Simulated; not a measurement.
# Li2CuO2: which magnetic order is lowest

Does Li2CuO2 prefer parallel or opposed moments?

Method: PBE with U = 6 eV on Cu d; plane-wave spin-polarised DFT, collinear, PAW, self-consistent single point; PAW set soft_1.

**Measured values to reproduce.**

For Li2CuO2, orthorhombic Immm (polycrystalline, earlier study, 1.5 K), “Oxygen Moment Formation and Canting in Li2CuO2” (2003, arxiv:cond-mat/0308209) quotes earlier work: moment (ordered moment attributed solely to Cu) 0.96 ± 0.04 μB [earlier literature powder value; whole moment attributed to Cu, oxygen moment neglected].

Report form: the programs' logs are mostly left out.

In doubt: couplings from runs with rigid moments are approximate, which bears on exchange couplings and what follows from them.

## 1. The starting structure

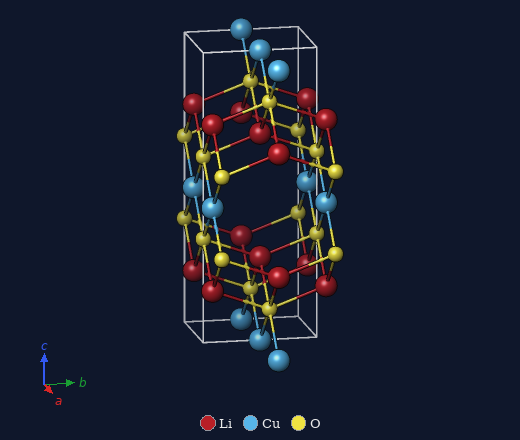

Start, viewed slightly off an axis; lithium red, copper blue, oxygen yellow. 2×1×1 cells are drawn. This picture shows the conventional cell, with its axes. Some periodic images of atoms are drawn too.

## 2. Order 1, typed as ferro +

A self-consistent run from these starting moments shows which magnetic state they lead to.

All moments start parallel, the simplest order.

Input file input.yaml:

```yaml
crystal:
  lattice:
    - [-1.43011, 1.827235, 4.6887]
    - [1.43011, -1.827235, 4.6887]
    - [1.43011, 1.827235, -4.6887]
  atoms:
    - { symbol: Li, position: [0.7869, 0.2869, 0.5] }
    - { symbol: Li, position: [0.2131, 0.7131, 0.5] }
    - { symbol: Cu, position: [0.5, 0.0, 0.5], spin: 1.0 }
    - { symbol: O, position: [0.3577, 0.3577, 0.0] }
    - { symbol: O, position: [0.6423, 0.6423, 0.0] }
magnetization:
  spin_polarized: true
kpoints:
  mp_grid: { grid: [10, 10, 10] }
hamiltonian:
  xc: pbe
  hubbard:
    sites: [{ species: Cu, l: d, u_eff: 6.0 }]
    projectors: ortho-atomic
  pseudopotentials: { kind: paw, paw: { folder: soft_1 } }
scf:
  occupations: { method: fermi_dirac, width: 0.05 }
checkpoint:
  write: ground.run
  compress: false
  write_wavefunctions: false
  write_every: 100000
```

Started as:

```
$ dft run input.yaml --threads 4 --pin off --max-ram 8192MiB --backend cpu --events-out ev --progress --plain --runs-dir out
```

It took 8.5 s on 4 threads of Arm Neoverse V2, shared host; peak memory 0.69 GiB; 33 s of CPU time.

Site moment by atom:

| atom | site moment (μB) |
| --- | --- |
| Li1 | 0.005 |
| Li2 | 0.005 |
| Cu3 | 0.599 |
| O4 | 0.180 |
| O5 | 0.180 |

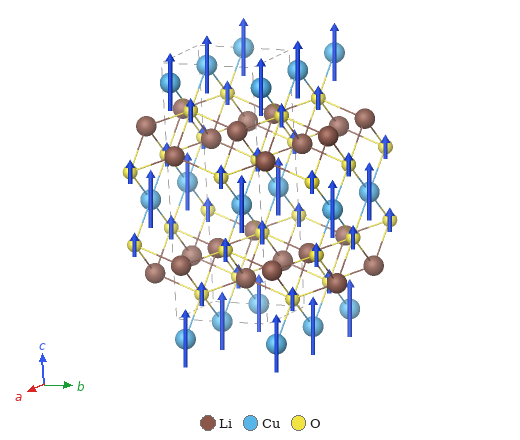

Site moment as arrows, the longest 0.599 μB. Up and down stand for the sign. Arrows give size and sign along the axis of quantisation, drawn up and down the page. Each arrow also spans its atom, so small moments look longer than they are. 2×2×1 conventional cells are drawn. Some periodic images of atoms are drawn too.

The run ends ferromagnetic, with moments up to 0.599 μB.

## 3. Order 2, typed as antiferro q=(1/2,1/2,1/2) +−

Wavevectors q are in fractions of the reciprocal vectors of the first cell as typed.

Opposed moments come next; the k mesh has the same density, so that energies compare.

To compare like with like, the orbital state of the lowest run so far is carried over.

The cell is doubled to 10 atoms to hold this order.

Input file input.yaml:

```yaml
crystal:
  lattice:
    - [-2.86022, 3.65447, 9.3774]
    - [0.0, 0.0, 9.3774]
    - [0.0, 3.65447, 0.0]
  atoms:
    - { symbol: Li, position: [0.0, 0.2869, 0.5] }
    - { symbol: Li, position: [0.5, 0.2869, 0.5] }
    - { symbol: Li, position: [0.5, 0.7131, 0.5] }
    - { symbol: Li, position: [0.0, 0.7131, 0.5] }
    - { symbol: Cu, position: [0.0, 0.0, 0.5], spin: 1.0 }
    - { symbol: Cu, position: [0.5, 0.0, 0.5], spin: -1.0 }
    - { symbol: O, position: [0.0, 0.3577, 0.0] }
    - { symbol: O, position: [0.5, 0.3577, 0.0] }
    - { symbol: O, position: [0.0, 0.6423, 0.0] }
    - { symbol: O, position: [0.5, 0.6423, 0.0] }
magnetization:
  spin_polarized: true
kpoints:
  mp_grid: { grid: [5, 10, 10] }
hamiltonian:
  xc: pbe
  hubbard:
    occupation_matrices:
      a2_more:
        matrix:
          - [0.9956, 0.0, 0.0, -0.0062, 0.0]
          - [0.0, 0.9946, 0.0, 0.0, 0.0]
          - [0.0, 0.0, 0.998, 0.0, 0.0]
          - [-0.0062, 0.0, 0.0, 0.9825, 0.0]
          - [0.0, 0.0, 0.0, 0.0, 0.998]
      a2_less:
        matrix:
          - [0.995, 0.0, 0.0, -0.0074, 0.0]
          - [0.0, 0.4652, 0.0, 0.0, 0.0]
          - [0.0, 0.0, 0.998, 0.0, 0.0]
          - [-0.0074, 0.0, 0.0, 0.9799, 0.0]
          - [0.0, 0.0, 0.0, 0.0, 0.998]
    sites:
      - { site: 4, l: d, u_eff: 6.0, starting_ns: [{ spin: up, occupation_matrix: a2_more }, { spin: down, occupation_matrix: a2_less }] }
      - { site: 5, l: d, u_eff: 6.0, starting_ns: [{ spin: up, occupation_matrix: a2_less }, { spin: down, occupation_matrix: a2_more }] }
    projectors: ortho-atomic
  pseudopotentials: { kind: paw, paw: { folder: soft_1 } }
scf:
  occupations: { method: fermi_dirac, width: 0.05 }
  lower_state_search: "off"
checkpoint:
  write: ground.run
  compress: false
  write_wavefunctions: false
  write_every: 100000
```

Wall time 9.6 s (4 threads); peak memory 1.1 GiB.

Site moment by atom:

| atom | site moment (μB) |
| --- | --- |
| Li1 | 0.005 |
| Li2 | -0.005 |
| Li3 | -0.005 |
| Li4 | 0.005 |
| Cu5 | 0.594 |
| Cu6 | -0.594 |
| O7 | -0.171 |
| O8 | 0.171 |
| O9 | -0.171 |
| O10 | 0.171 |

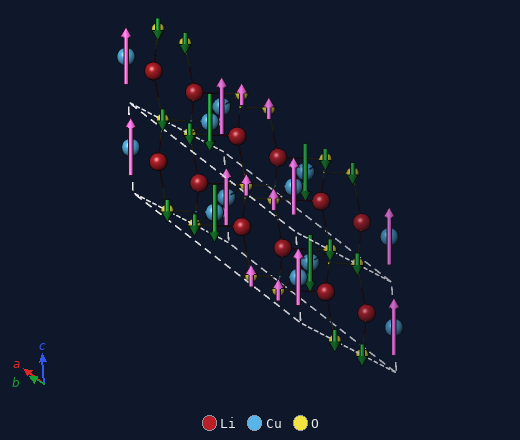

Site moment as arrows, the longest 0.594 μB. Up and down stand for the sign. Arrows give size and sign along the axis of quantisation, drawn up and down the page. Each arrow also spans its atom, so small moments look longer than they are. The two directions have two colours. Bonds to atoms that aren't drawn are left out. 1×1×2 cells are drawn. Some periodic images of atoms are drawn too.

The run ends antiferromagnetic, with moments up to 0.594 μB, 1.08 meV an atom below the first run in free energy.

## 4. Start 3: antiferro q=(0,1/2,0) +−

The density is converged from the given moments; the state reached depends on that start.

The shells start from the occupation matrices of the lowest run so far, in the hope that the orders share one orbital state.

The cell is doubled to 10 atoms to hold this order.

This run holds the same structure in another cell (a 10.463 → 5.231 Å, b 9.377 → 10.463 Å, c 3.654 → 5.231 Å, α 90.0 → 148.3°, β 69.6 → 139.1°, γ 26.3 → 52.7°).

Input file input.yaml:

```yaml
crystal:
  lattice:
    - [-1.43011, 1.827235, 4.6887]
    - [2.86022, -3.65447, 9.3774]
    - [1.43011, 1.827235, -4.6887]
  atoms:
    - { symbol: Li, position: [0.7869, 0.14345, 0.5] }
    - { symbol: Li, position: [0.7869, 0.64345, 0.5] }
    - { symbol: Li, position: [0.2131, 0.35655, 0.5] }
    - { symbol: Li, position: [0.2131, 0.85655, 0.5] }
    - { symbol: Cu, position: [0.5, 0.0, 0.5], spin: 1.0 }
    - { symbol: Cu, position: [0.5, 0.5, 0.5], spin: -1.0 }
    - { symbol: O, position: [0.3577, 0.17885, 0.0] }
    - { symbol: O, position: [0.3577, 0.67885, 0.0] }
    - { symbol: O, position: [0.6423, 0.32115, 0.0] }
    - { symbol: O, position: [0.6423, 0.82115, 0.0] }
magnetization:
  spin_polarized: true
kpoints:
  mp_grid: { grid: [10, 5, 10] }
hamiltonian:
  xc: pbe
  hubbard:
    occupation_matrices:
      a2_more:
        matrix:
          - [0.9955, 0.0, 0.0, -0.0062, 0.0]
          - [0.0, 0.9941, 0.0, 0.0, 0.0]
          - [0.0, 0.0, 0.998, 0.0, 0.0]
          - [-0.0062, 0.0, 0.0, 0.9824, 0.0]
          - [0.0, 0.0, 0.0, 0.0, 0.998]
      a2_less:
        matrix:
          - [0.995, 0.0, 0.0, -0.0073, 0.0]
          - [0.0, 0.4684, 0.0, 0.0, 0.0]
          - [0.0, 0.0, 0.998, 0.0, 0.0]
          - [-0.0073, 0.0, 0.0, 0.9798, 0.0]
          - [0.0, 0.0, 0.0, 0.0, 0.998]
    sites:
      - { site: 4, l: d, u_eff: 6.0, starting_ns: [{ spin: up, occupation_matrix: a2_more }, { spin: down, occupation_matrix: a2_less }] }
      - { site: 5, l: d, u_eff: 6.0, starting_ns: [{ spin: up, occupation_matrix: a2_less }, { spin: down, occupation_matrix: a2_more }] }
    projectors: ortho-atomic
  pseudopotentials: { kind: paw, paw: { folder: soft_1 } }
scf:
  occupations: { method: fermi_dirac, width: 0.05 }
  lower_state_search: "off"
checkpoint:
  write: ground.run
  compress: false
  write_wavefunctions: false
  write_every: 100000
```

It took 12 s on 4 threads; peak memory 1.2 GiB; 47 s of CPU time.

Site moment by atom:

| atom | site moment (μB) |
| --- | --- |
| Li1 | -0.006 |
| Li2 | 0.006 |
| Li3 | 0.006 |
| Li4 | -0.006 |
| Cu5 | 0.600 |
| Cu6 | -0.600 |
| O7 | -0.003 |
| O8 | 0.003 |
| O9 | 0.003 |
| O10 | -0.003 |

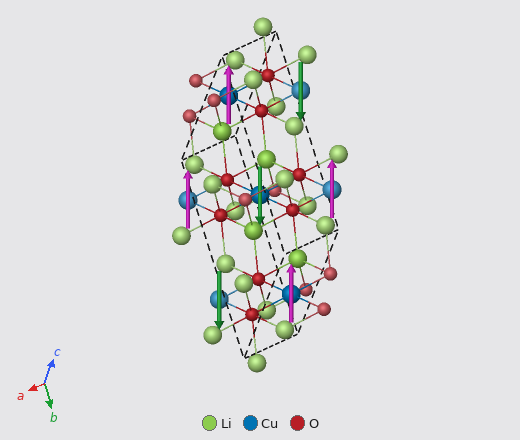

Site moment as arrows, the longest 0.600 μB. Up and down stand for the sign. Arrows give size and sign along the axis of quantisation, drawn up and down the page. The two directions have two colours. Some periodic images of atoms are drawn too.

The run ends antiferromagnetic, with moments up to 0.600 μB, 1.30 meV an atom above the first run in free energy.

## 5. Start 4: antiferro q=(0,1/2,1/2) +−

The shells start from the occupation matrices of the lowest run so far, in the hope that the orders share one orbital state.

The cell is doubled to 10 atoms to hold this order.

This run holds the same structure in another cell (c 5.231 → 2.860 Å, α 148.3 → 74.1°, β 139.1 → 105.9°).

Changes to input.yaml since step 4:

```diff
@@ -4,10 +4,10 @@
     - [2.86022, -3.65447, 9.3774]
-    - [1.43011, 1.827235, -4.6887]
+    - [2.86022, 0.0, 0.0]
   atoms:
-    - { symbol: Li, position: [0.7869, 0.14345, 0.5] }
-    - { symbol: Li, position: [0.7869, 0.64345, 0.5] }
-    - { symbol: Li, position: [0.2131, 0.35655, 0.5] }
-    - { symbol: Li, position: [0.2131, 0.85655, 0.5] }
-    - { symbol: Cu, position: [0.5, 0.0, 0.5], spin: 1.0 }
-    - { symbol: Cu, position: [0.5, 0.5, 0.5], spin: -1.0 }
+    - { symbol: Li, position: [0.7869, 0.89345, 0.5] }
+    - { symbol: Li, position: [0.7869, 0.39345, 0.5] }
+    - { symbol: Li, position: [0.2131, 0.10655, 0.5] }
+    - { symbol: Li, position: [0.2131, 0.60655, 0.5] }
+    - { symbol: Cu, position: [0.5, 0.75, 0.5], spin: 1.0 }
+    - { symbol: Cu, position: [0.5, 0.25, 0.5], spin: -1.0 }
     - { symbol: O, position: [0.3577, 0.17885, 0.0] }
```

Run time: 14 s. Hardware: 4 threads; peak memory 1.3 GiB.

The run ends antiferromagnetic, with moments up to 0.597 μB, 0.676 meV an atom below the first run in free energy.

## 6. Run 5 (antiferro q=(0,0,1/2) +−)

The shells start from the occupation matrices of the lowest run so far, in the hope that the orders share one orbital state.

This order needs a doubled cell of 10 atoms.

This run holds the same structure in another cell (b 10.463 → 5.231 Å, c 2.860 → 10.463 Å, α 74.1 → 148.3°, β 105.9 → 139.1°).

input.yaml, the sections that differ from step 5:

```yaml
crystal:
  lattice:
    - [-1.43011, 1.827235, 4.6887]
    - [1.43011, -1.827235, 4.6887]
    - [2.86022, 3.65447, -9.3774]
  atoms:
    - { symbol: Li, position: [0.7869, 0.2869, 0.25] }
    - { symbol: Li, position: [0.7869, 0.2869, 0.75] }
    - { symbol: Li, position: [0.2131, 0.7131, 0.25] }
    - { symbol: Li, position: [0.2131, 0.7131, 0.75] }
    - { symbol: Cu, position: [0.5, 0.0, 0.25], spin: 1.0 }
    - { symbol: Cu, position: [0.5, 0.0, 0.75], spin: -1.0 }
    - { symbol: O, position: [0.3577, 0.3577, 0.0] }
    - { symbol: O, position: [0.3577, 0.3577, 0.5] }
    - { symbol: O, position: [0.6423, 0.6423, 0.0] }
    - { symbol: O, position: [0.6423, 0.6423, 0.5] }
kpoints:
  mp_grid: { grid: [10, 10, 5] }
# magnetization, hamiltonian, scf, checkpoint: as in step 5
```

Elapsed: 13 s, on 4 threads; peak memory 1.2 GiB.

The run ends antiferromagnetic, with moments up to 0.601 μB, 1.30 meV an atom above the first run in free energy.

## 7. Start 6: ferro +

The same order again, its shells started from the orbital state of the lowest run.

Input file input.yaml:

```yaml
crystal:
  lattice:
    - [-1.43011, 1.827235, 4.6887]
    - [1.43011, -1.827235, 4.6887]
    - [1.43011, 1.827235, -4.6887]
  atoms:
    - { symbol: Li, position: [0.7869, 0.2869, 0.5] }
    - { symbol: Li, position: [0.2131, 0.7131, 0.5] }
    - { symbol: Cu, position: [0.5, 0.0, 0.5], spin: 1.0 }
    - { symbol: O, position: [0.3577, 0.3577, 0.0] }
    - { symbol: O, position: [0.6423, 0.6423, 0.0] }
magnetization:
  spin_polarized: true
kpoints:
  mp_grid: { grid: [10, 10, 10] }
hamiltonian:
  xc: pbe
  hubbard:
    occupation_matrices:
      a2_more:
        matrix:
          - [0.9955, 0.0, 0.0, -0.0062, 0.0]
          - [0.0, 0.9941, 0.0, 0.0, 0.0]
          - [0.0, 0.0, 0.998, 0.0, 0.0]
          - [-0.0062, 0.0, 0.0, 0.9824, 0.0]
          - [0.0, 0.0, 0.0, 0.0, 0.998]
      a2_less:
        matrix:
          - [0.995, 0.0, 0.0, -0.0073, 0.0]
          - [0.0, 0.4684, 0.0, 0.0, 0.0]
          - [0.0, 0.0, 0.998, 0.0, 0.0]
          - [-0.0073, 0.0, 0.0, 0.9798, 0.0]
          - [0.0, 0.0, 0.0, 0.0, 0.998]
    sites:
      - { site: 2, l: d, u_eff: 6.0, starting_ns: [{ spin: up, occupation_matrix: a2_more }, { spin: down, occupation_matrix: a2_less }] }
    projectors: ortho-atomic
  pseudopotentials: { kind: paw, paw: { folder: soft_1 } }
scf:
  occupations: { method: fermi_dirac, width: 0.05 }
  lower_state_search: "off"
checkpoint:
  write: ground.run
  compress: false
  write_wavefunctions: false
  write_every: 100000
```

It took 7.3 s on 4 threads; peak memory 0.68 GiB; 28 s of CPU time.

The run ends ferromagnetic, with moments up to 0.599 μB.

It ends on the same state as the earlier run of this order.

## 8. The states side by side

Lowest of the starts tried; no proof of the ground state. Ranking, by row:

| typed order | final state | order kept | energy over the lowest (meV an atom) | energy (meV a magnetic atom) | largest moment (μB) | net moment (μB a cell) | atoms |
| --- | --- | --- | --- | --- | --- | --- | --- |
| antiferro q=(1/2,1/2,1/2) +- | antiferromagnetic | yes | 0 | 0 | 0.594 | 0 | 10 |
| antiferro q=(0,1/2,1/2) +- | antiferromagnetic | yes | 0.407 | 2.036 | 0.597 | 0 | 10 |
| ferro + | ferromagnetic | yes | 1.083 | 5.415 | 0.599 | 1 | 5 |
| antiferro q=(0,0,1/2) +- | antiferromagnetic | yes | 2.386 | 11.93 | 0.601 | 0 | 10 |
| antiferro q=(0,1/2,0) +- | antiferromagnetic | yes | 2.387 | 11.94 | 0.6 | 0 | 10 |

## 9. Check by the couplings

Couplings from a run on the lowest state (rigid moments), the nearest shells, then any above a tenth of the largest J:

| pair | distance (Å) | mean J (meV) | range within the shell (meV) |
| --- | --- | --- | --- |
| Cu–Cu | 2.86 | -1.54 | 0 |
| Cu–Cu | 3.65 | 0.00854 | 0 |
| Cu–Cu | 4.64 | -0.0299 | 0 |
| Cu–Cu | 5.23 | -0.0415 | 0 |
| Cu–Cu | 5.72 | -1.54 | 0 |
| Cu–Cu | 6.61 | -0.319 | 0 |
| Cu–Cu | 6.79 | -0.00169 | 0 |
| Cu–Cu | 7.31 | -8.6e-4 | 0 |

With E = −Σ J e·e over ordered pairs, summed pair by pair out to 11.58 Å, the orders cost (meV a magnetic atom):

| typed order | self-consistent | from the couplings |
| --- | --- | --- |
| antiferro q=(1/2,1/2,1/2) +- | 0.0 | 0.0 |
| antiferro q=(0,1/2,1/2) +- | 2.0 | 2.7 |
| ferro + | 5.4 | 5.8 |
| antiferro q=(0,0,1/2) +- | 11.9 | -3.5 |
| antiferro q=(0,1/2,0) +- | 11.9 | -3.7 |

## 10. Summary of results

```json
{"lowest state found": "antiferromagnetic (typed antiferro q=(1/2,1/2,1/2) +−)", "largest site moment in that state": "0.594 μB", "net moment a cell in that state": "0 μB", "next state": "antiferromagnetic, 2.04 meV a magnetic atom higher"}
```

What this shows: Of the runs that finished, the antiferromagnetic state from the start «antiferro q=(1/2,1/2,1/2) +−» lies lowest, with moments up to 0.594 μB, 2.0 meV a magnetic atom below the next, another antiferromagnetic state. The moments on Cu change by no more than 2 % between the orders, so they keep their size. A coupling run on the lowest state with moments reads a negative rotation (-18 meV a cell at q = (0.29, 0.00, 0.00) of its cell, a point of a coarse mesh), so another order, collinear or not, may lie lower; for orders in the ranking the self-consistent energies outweigh this reading. The couplings rank the orders otherwise than the self-consistent runs; why was not tested.

What this leaves open: Only 5 distinct end states were reached, which is no proof of the ground state: further patterns and wavevectors are not in the ranking. Computed site moments are spin alone, inside a sphere; measured ones hold the orbital part as well. The cell is a database entry; whether it is the phase that this substance takes at low temperature was not checked, so the results belong to this structure alone. The program's own search for lower states was off in the run that this rests on.

Comparison with the measured values:

| quantity | measured | PBE with U = 6 eV on Cu d |
| --- | --- | --- |
| moment (Cu) (μB) | 0.96 | 0.59 (-38.2 %) |

Measured values from arxiv:cond-mat/0308209 (2003).

How well it matches: The moment is off by -38.2 %. No cell relaxation is part of this session.

[Logs and program files are shortened in this print: banners, set-up blocks, solver, clock and traceback lines can be left out without a mark of their own.]

[Logs are printed without paths, hosts, clocks, repeated set-up lines and the standing remarks that a program may print on its own settings, such as how far it seeks lower states.]

[Hosts, paths, dates, database ids (printed as entryN), source tags and the programs' standing remarks are cut or masked in the printed files.]

[Where a cell is said to come from a database of computed structures, the database is the Materials Project.]
